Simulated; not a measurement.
# BH2 (doublet): PBE, revPBE, r2SCAN, PBE0, B3LYP over a scan of the distance B1–H2, aug-cc-pVTZ, part 2 of 3

Gaussian basis; aug-cc-pVTZ, all electrons in the functionals. The steps go on from the part before.

## 15. r2SCAN, 1.191 Å

in.yaml

```yaml
crystal:
  periodic: [false, false, false]
  atoms:
    - {symbol: B, position_ang: [0.000000, -0.080006, 0.000000]}
    - {symbol: H, position_ang: [0.000000, 0.429067, -1.077008]}
    - {symbol: H, position_ang: [0.000000, 0.429067, 1.077008]}
basis:
  gaussian: {orbitals: aug-cc-pVTZ}
magnetization: {spin_polarized: true, initial_magnetization: 1}
hamiltonian: {xc: {name: r2SCAN}}
```

Command:

```sh
dft run in.yaml --threads 1 --pin off --events-out ev --progress --plain --max-ram 2764MiB --backend cpu
```

The log of the run (excerpt; [...] marks lines left out):

```text
Functional definition: r2SCAN
  name "r2SCAN"
  cite "Furness, Kaplan, Ning, Perdew & Sun, J. Phys. Chem. Lett. 11, 8208 (2020) doi:10.1021/acs.jpclett.0c02405"
  cite "Furness, Kaplan, Ning, Perdew & Sun, J. Phys. Chem. Lett. 11, 9248 (2020) doi:10.1021/acs.jpclett.0c03077"
  parent r2scan
[...]
363 factors; their error is unknown
[...]
mean field -705.23296265 eV, -25.9168333532 hartree, gradient 2.8e-5 eV, S^2 0.753453; 1 other end points of the search recorded, 0 dependent functions left out
reference -705.23298158 eV, -25.9168340489 hartree; 4, 3 occupied and 88, 89 virtual orbitals, 363 factors
Total energy: -705.23298158 eV, -25.9168340489 hartree
```

It took 1.6 s on 1 thread of AMD EPYC 7R13, shared host.

From the report: ⟨S²⟩ of the determinant 0.753 (pure doublet: 0.75).

## 16. r2SCAN, 1.340 Å

in.yaml

```yaml
crystal:
  periodic: [false, false, false]
  atoms:
    - {symbol: B, position_ang: [0.000000, -0.085001, 0.010567]}
    - {symbol: H, position_ang: [0.000000, 0.487634, -1.200915]}
    - {symbol: H, position_ang: [0.000000, 0.424072, 1.087575]}
basis:
  gaussian: {orbitals: aug-cc-pVTZ}
magnetization: {spin_polarized: true, initial_magnetization: 1}
hamiltonian: {xc: {name: r2SCAN}}
```

Launched as before.

The log of the run (excerpt; [...] marks lines left out):

```text
Functional definition: r2SCAN
  name "r2SCAN"
  cite "Furness, Kaplan, Ning, Perdew & Sun, J. Phys. Chem. Lett. 11, 8208 (2020) doi:10.1021/acs.jpclett.0c02405"
  cite "Furness, Kaplan, Ning, Perdew & Sun, J. Phys. Chem. Lett. 11, 9248 (2020) doi:10.1021/acs.jpclett.0c03077"
  parent r2scan
[...]
363 factors; their error is unknown
[...]
mean field -705.01750975 eV, -25.9089156053 hartree, gradient 4.6e-5 eV, S^2 0.753511; 1 other end points of the search recorded, 0 dependent functions left out
reference -705.01752903 eV, -25.9089163138 hartree; 4, 3 occupied and 88, 89 virtual orbitals, 363 factors
Total energy: -705.01752903 eV, -25.9089163138 hartree
```

Run time: 1.7 s. Hardware: 1 thread of AMD EPYC 7R13, shared host.

From the report: ⟨S²⟩ of the determinant 0.754 (pure doublet: 0.75).

From 1.191 Å: +0.215 eV.

## 17. r2SCAN, 1.619 Å

in.yaml

```yaml
crystal:
  periodic: [false, false, false]
  atoms:
    - {symbol: B, position_ang: [0.000000, -0.094370, 0.030388]}
    - {symbol: H, position_ang: [0.000000, 0.597493, -1.433335]}
    - {symbol: H, position_ang: [0.000000, 0.414703, 1.107396]}
basis:
  gaussian: {orbitals: aug-cc-pVTZ}
magnetization: {spin_polarized: true, initial_magnetization: 1}
hamiltonian: {xc: {name: r2SCAN}}
output: {forces: true}
```

The command is unchanged.

The log of the run:

```text
Functional definition: r2SCAN
  name "r2SCAN"
  cite "Furness, Kaplan, Ning, Perdew & Sun, J. Phys. Chem. Lett. 11, 8208 (2020) doi:10.1021/acs.jpclett.0c02405"
  cite "Furness, Kaplan, Ning, Perdew & Sun, J. Phys. Chem. Lett. 11, 9248 (2020) doi:10.1021/acs.jpclett.0c03077"
  parent r2scan
  parameter k0 = 0.174
  parameter k1 = 0.065
  parameter a1 = 4.9479
  exchange = r2scan_x(k0 = k0, k1 = k1, a1 = a1)
  correlation = r2scan_c
363 factors; their error is unknown
mean field evaluation 1: about -703.5726 eV, gradient 7.9e0 eV
mean field evaluation 2: about -703.8659 eV, gradient 4.9e0 eV
mean field evaluation 4: about -704.0752 eV, gradient 2.0e-1 eV
mean field evaluation 8: about -704.0637 eV, gradient 5.9e-3 eV
mean field evaluation 16: about -704.0637 eV, gradient 1.2e-5 eV
mean field -704.06365473 eV, -25.8738620798 hartree, gradient 1.2e-5 eV, S^2 0.753391; 2 other end points of the search recorded, 0 dependent functions left out
the calculation of the forces begins
reference -704.06367464 eV, -25.8738628115 hartree; 4, 3 occupied and 88, 89 virtual orbitals, 363 factors
Total energy: -704.06367464 eV, -25.8738628115 hartree
Atom 0 at     0.000000    -0.094370     0.030388 Å, force    -0.000000     1.275982    -3.503966 eV/Å
Atom 1 at     0.000000     0.597493    -1.433335 Å, force     0.000000    -1.498914     3.557740 eV/Å
Atom 2 at     0.000000     0.414703     1.107396 Å, force     0.000000     0.222932    -0.053774 eV/Å
Dipole moment:    -0.000000     0.046984     0.125023 e Å
```

It took 3.2 s on 1 thread of AMD EPYC 7R13, shared host.

From the report: ⟨S²⟩ of the determinant 0.753 (pure doublet: 0.75).

From 1.191 Å: +1.169 eV.

## 18. r2SCAN, 2.152 Å

in.yaml

```yaml
crystal:
  periodic: [false, false, false]
  atoms:
    - {symbol: B, position_ang: [0.000000, -0.112268, 0.068255]}
    - {symbol: H, position_ang: [0.000000, 0.807367, -1.877350]}
    - {symbol: H, position_ang: [0.000000, 0.396805, 1.145263]}
basis:
  gaussian: {orbitals: aug-cc-pVTZ}
magnetization: {spin_polarized: true, initial_magnetization: 1}
hamiltonian: {xc: {name: r2SCAN}}
```

Same command.

The log of the run (excerpt; [...] marks lines left out):

```text
Functional definition: r2SCAN
  name "r2SCAN"
  cite "Furness, Kaplan, Ning, Perdew & Sun, J. Phys. Chem. Lett. 11, 8208 (2020) doi:10.1021/acs.jpclett.0c02405"
  cite "Furness, Kaplan, Ning, Perdew & Sun, J. Phys. Chem. Lett. 11, 9248 (2020) doi:10.1021/acs.jpclett.0c03077"
  parent r2scan
[...]
363 factors; their error is unknown
[...]
mean field -702.24078951 eV, -25.8068730187 hartree, gradient 4.0e-5 eV, S^2 0.859036; 3 other end points of the search recorded, 0 dependent functions left out
reference -702.24081138 eV, -25.8068738223 hartree; 4, 3 occupied and 88, 89 virtual orbitals, 363 factors
Total energy: -702.24081138 eV, -25.8068738223 hartree
```

It took 3.2 s on 1 thread of AMD EPYC 7R13, shared host.

From the report: ⟨S²⟩ of the determinant 0.859 (pure doublet: 0.75).

From 1.191 Å: +2.992 eV.

## 19. r2SCAN, 3.291 Å

in.yaml

```yaml
crystal:
  periodic: [false, false, false]
  atoms:
    - {symbol: B, position_ang: [0.000000, -0.150516, 0.149173]}
    - {symbol: H, position_ang: [0.000000, 1.255859, -2.826190]}
    - {symbol: H, position_ang: [0.000000, 0.358557, 1.226181]}
basis:
  gaussian: {orbitals: aug-cc-pVTZ}
magnetization: {spin_polarized: true, initial_magnetization: 1}
hamiltonian: {xc: {name: r2SCAN}}
```

The command is unchanged.

The log of the run (excerpt; [...] marks lines left out):

```text
Functional definition: r2SCAN
  name "r2SCAN"
  cite "Furness, Kaplan, Ning, Perdew & Sun, J. Phys. Chem. Lett. 11, 8208 (2020) doi:10.1021/acs.jpclett.0c02405"
  cite "Furness, Kaplan, Ning, Perdew & Sun, J. Phys. Chem. Lett. 11, 9248 (2020) doi:10.1021/acs.jpclett.0c03077"
  parent r2scan
[...]
363 factors; their error is unknown
[...]
mean field -701.23928119 eV, -25.7700682668 hartree, gradient 9.8e-7 eV, S^2 1.149625; 3 other end points of the search recorded, 0 dependent functions left out
reference -701.23930598 eV, -25.7700691776 hartree; 4, 3 occupied and 88, 89 virtual orbitals, 363 factors
Total energy: -701.23930598 eV, -25.7700691776 hartree
```

Run time: 5.5 s. Hardware: 1 thread of AMD EPYC 7R13, shared host.

From the report: ⟨S²⟩ of the determinant 1.150 (pure doublet: 0.75).

From 1.191 Å: +3.994 eV.

## 20. PBE0, 1.075 Å

in.yaml

```yaml
crystal:
  periodic: [false, false, false]
  atoms:
    - {symbol: B, position_ang: [0.000000, -0.076102, -0.008260]}
    - {symbol: H, position_ang: [0.000000, 0.383288, -0.980158]}
    - {symbol: H, position_ang: [0.000000, 0.432971, 1.068748]}
basis:
  gaussian: {orbitals: aug-cc-pVTZ}
magnetization: {spin_polarized: true, initial_magnetization: 1}
hamiltonian: {xc: {name: PBE0}}
output: {orbitals: {seedname: orbitals}}
```

The command is unchanged.

The log of the run (excerpt; [...] marks lines left out):

```text
Functional definition: PBE0
  name "PBE0"
  cite "Adamo & Barone, J. Chem. Phys. 110, 6158 (1999) doi:10.1063/1.478522"
  cite "Perdew, Burke & Ernzerhof, Phys. Rev. Lett. 77, 3865 (1996) doi:10.1103/PhysRevLett.77.3865"
  parent pbe
[...]
363 factors; their error is unknown
[...]
mean field -704.43053795 eV, -25.8873447894 hartree, gradient 2.0e-5 eV, S^2 0.751985; 1 other end points of the search recorded, 0 dependent functions left out
reference -704.43057590 eV, -25.8873461841 hartree; 4, 3 occupied and 88, 89 virtual orbitals, 363 factors
Total energy: -704.43057590 eV, -25.8873461841 hartree
```

Wall time 1.2 s (1 thread of AMD EPYC 7R13, shared host).

From the report: ⟨S²⟩ of the determinant 0.752 (pure doublet: 0.75).

## 21. PBE0, 1.191 Å

in.yaml

```yaml
crystal:
  periodic: [false, false, false]
  atoms:
    - {symbol: B, position_ang: [0.000000, -0.080006, 0.000000]}
    - {symbol: H, position_ang: [0.000000, 0.429067, -1.077008]}
    - {symbol: H, position_ang: [0.000000, 0.429067, 1.077008]}
basis:
  gaussian: {orbitals: aug-cc-pVTZ}
magnetization: {spin_polarized: true, initial_magnetization: 1}
hamiltonian: {xc: {name: PBE0}}
output: {orbitals: {seedname: orbitals}}
```

Launched as before.

The log of the run (excerpt; [...] marks lines left out):

```text
Functional definition: PBE0
  name "PBE0"
  cite "Adamo & Barone, J. Chem. Phys. 110, 6158 (1999) doi:10.1063/1.478522"
  cite "Perdew, Burke & Ernzerhof, Phys. Rev. Lett. 77, 3865 (1996) doi:10.1103/PhysRevLett.77.3865"
  parent pbe
[...]
363 factors; their error is unknown
[...]
mean field -704.62777619 eV, -25.8945931613 hartree, gradient 1.4e-5 eV, S^2 0.752020; 1 other end points of the search recorded, 0 dependent functions left out
reference -704.62781437 eV, -25.8945945643 hartree; 4, 3 occupied and 88, 89 virtual orbitals, 363 factors
Total energy: -704.62781437 eV, -25.8945945643 hartree
```

It took 1.7 s on 1 thread of AMD EPYC 7R13, shared host.

From the report: ⟨S²⟩ of the determinant 0.752 (pure doublet: 0.75).

## 22. PBE0, 1.340 Å

in.yaml

```yaml
crystal:
  periodic: [false, false, false]
  atoms:
    - {symbol: B, position_ang: [0.000000, -0.085001, 0.010567]}
    - {symbol: H, position_ang: [0.000000, 0.487634, -1.200915]}
    - {symbol: H, position_ang: [0.000000, 0.424072, 1.087575]}
basis:
  gaussian: {orbitals: aug-cc-pVTZ}
magnetization: {spin_polarized: true, initial_magnetization: 1}
hamiltonian: {xc: {name: PBE0}}
output: {orbitals: {seedname: orbitals}}
```

The command is unchanged.

The log of the run (excerpt; [...] marks lines left out):

```text
Functional definition: PBE0
  name "PBE0"
  cite "Adamo & Barone, J. Chem. Phys. 110, 6158 (1999) doi:10.1063/1.478522"
  cite "Perdew, Burke & Ernzerhof, Phys. Rev. Lett. 77, 3865 (1996) doi:10.1103/PhysRevLett.77.3865"
  parent pbe
[...]
363 factors; their error is unknown
[...]
mean field -704.41482173 eV, -25.8867672290 hartree, gradient 3.7e-5 eV, S^2 0.752028; 1 other end points of the search recorded, 0 dependent functions left out
reference -704.41486086 eV, -25.8867686669 hartree; 4, 3 occupied and 88, 89 virtual orbitals, 363 factors
Total energy: -704.41486086 eV, -25.8867686669 hartree
```

Run time: 0.95 s. Hardware: 1 thread of AMD EPYC 7R13, shared host.

From the report: ⟨S²⟩ of the determinant 0.752 (pure doublet: 0.75).

From 1.191 Å: +0.213 eV.

## 23. PBE0, 1.619 Å

in.yaml

```yaml
crystal:
  periodic: [false, false, false]
  atoms:
    - {symbol: B, position_ang: [0.000000, -0.094370, 0.030388]}
    - {symbol: H, position_ang: [0.000000, 0.597493, -1.433335]}
    - {symbol: H, position_ang: [0.000000, 0.414703, 1.107396]}
basis:
  gaussian: {orbitals: aug-cc-pVTZ}
magnetization: {spin_polarized: true, initial_magnetization: 1}
hamiltonian: {xc: {name: PBE0}}
output: {forces: true, orbitals: {seedname: orbitals}}
```

Same command.

The log of the run (excerpt; [...] marks lines left out):

```text
Functional definition: PBE0
  name "PBE0"
  cite "Adamo & Barone, J. Chem. Phys. 110, 6158 (1999) doi:10.1063/1.478522"
  cite "Perdew, Burke & Ernzerhof, Phys. Rev. Lett. 77, 3865 (1996) doi:10.1103/PhysRevLett.77.3865"
  parent pbe
[...]
363 factors; their error is unknown
[...]
mean field -703.45390266 eV, -25.8514541045 hartree, gradient 4.6e-5 eV, S^2 0.752010; 1 other end points of the search recorded, 0 dependent functions left out
[...]
reference -703.45394362 eV, -25.8514556099 hartree; 4, 3 occupied and 88, 89 virtual orbitals, 363 factors
Total energy: -703.45394362 eV, -25.8514556099 hartree
Atom 0 at     0.000000    -0.094370     0.030388 Å, force     0.000000     1.297507    -3.577317 eV/Å
Atom 1 at     0.000000     0.597493    -1.433335 Å, force    -0.000000    -1.525782     3.600066 eV/Å
Atom 2 at     0.000000     0.414703     1.107396 Å, force    -0.000000     0.228275    -0.022749 eV/Å
Dipole moment:    -0.000000     0.058380     0.120012 e Å
```

Wall time 1.7 s (1 thread of AMD EPYC 7R13, shared host).

From the report: ⟨S²⟩ of the determinant 0.752 (pure doublet: 0.75).

From 1.191 Å: +1.174 eV.

## 24. PBE0, 2.152 Å

in.yaml

```yaml
crystal:
  periodic: [false, false, false]
  atoms:
    - {symbol: B, position_ang: [0.000000, -0.112268, 0.068255]}
    - {symbol: H, position_ang: [0.000000, 0.807367, -1.877350]}
    - {symbol: H, position_ang: [0.000000, 0.396805, 1.145263]}
basis:
  gaussian: {orbitals: aug-cc-pVTZ}
magnetization: {spin_polarized: true, initial_magnetization: 1}
hamiltonian: {xc: {name: PBE0}}
output: {orbitals: {seedname: orbitals}}
```

Same command.

The log of the run (excerpt; [...] marks lines left out):

```text
Functional definition: PBE0
  name "PBE0"
  cite "Adamo & Barone, J. Chem. Phys. 110, 6158 (1999) doi:10.1063/1.478522"
  cite "Perdew, Burke & Ernzerhof, Phys. Rev. Lett. 77, 3865 (1996) doi:10.1103/PhysRevLett.77.3865"
  parent pbe
[...]
363 factors; their error is unknown
[...]
mean field -701.59080592 eV, -25.7829865624 hartree, gradient 1.1e-5 eV, S^2 0.839077; 3 other end points of the search recorded, 0 dependent functions left out
reference -701.59084870 eV, -25.7829881345 hartree; 4, 3 occupied and 88, 89 virtual orbitals, 363 factors
Total energy: -701.59084870 eV, -25.7829881345 hartree
```

Run time: 1.6 s. Hardware: 1 thread of AMD EPYC 7R13, shared host.

From the report: ⟨S²⟩ of the determinant 0.839 (pure doublet: 0.75).

From 1.191 Å: +3.037 eV.

Orbitals, density, ELF and potential are computed afterwards from the orbital file.

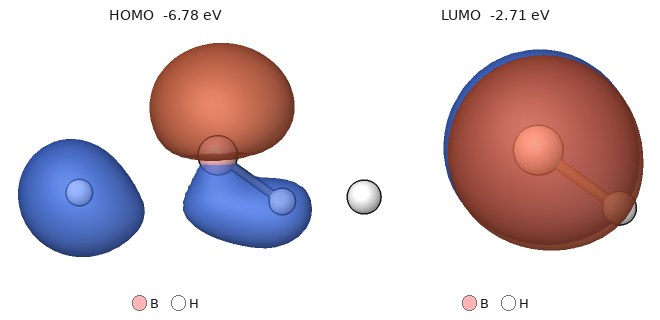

Frontier orbitals at PBE0/aug-cc-pVTZ (alpha spin); each surface holds 70 % of the orbital's density, blue and red mark the sign.

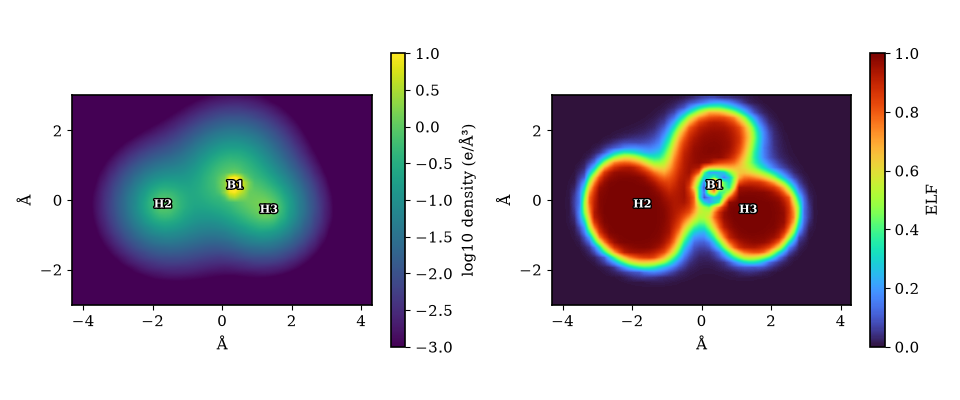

Density (left) and ELF (right) in a plane through or near 3 of the atoms.

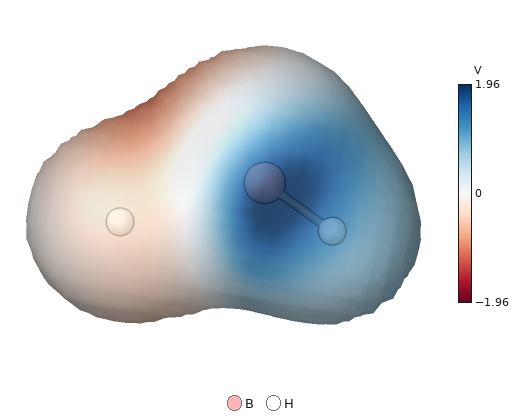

Electrostatic potential on the surface of density 0.002 e/bohr³; red is low, blue high. It runs from -0.93 to 1.96 V.

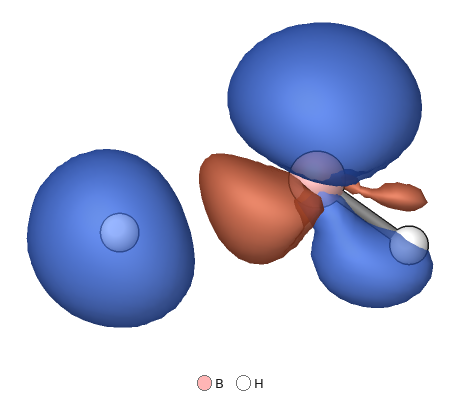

Spin density at ±0.03 e/Å³ (alpha excess blue, beta excess red).

## 25. PBE0, 3.291 Å

in.yaml

```yaml
crystal:
  periodic: [false, false, false]
  atoms:
    - {symbol: B, position_ang: [0.000000, -0.150516, 0.149173]}
    - {symbol: H, position_ang: [0.000000, 1.255859, -2.826190]}
    - {symbol: H, position_ang: [0.000000, 0.358557, 1.226181]}
basis:
  gaussian: {orbitals: aug-cc-pVTZ}
magnetization: {spin_polarized: true, initial_magnetization: 1}
hamiltonian: {xc: {name: PBE0}}
output: {orbitals: {seedname: orbitals}}
```

Launched as before.

The log of the run (excerpt; [...] marks lines left out):

```text
Functional definition: PBE0
  name "PBE0"
  cite "Adamo & Barone, J. Chem. Phys. 110, 6158 (1999) doi:10.1063/1.478522"
  cite "Perdew, Burke & Ernzerhof, Phys. Rev. Lett. 77, 3865 (1996) doi:10.1103/PhysRevLett.77.3865"
  parent pbe
[...]
363 factors; their error is unknown
[...]
mean field -700.69953109 eV, -25.7502328162 hartree, gradient 6.3e-6 eV, S^2 1.007739; 5 other end points of the search recorded, 0 dependent functions left out
reference -700.69957730 eV, -25.7502345145 hartree; 4, 3 occupied and 88, 89 virtual orbitals, 363 factors
Total energy: -700.69957730 eV, -25.7502345145 hartree
```

Run time: 3.7 s. Hardware: 1 thread of AMD EPYC 7R13, shared host.

From the report: ⟨S²⟩ of the determinant 1.008 (pure doublet: 0.75).

From 1.191 Å: +3.928 eV.

(Continued in part 3 of 3.)
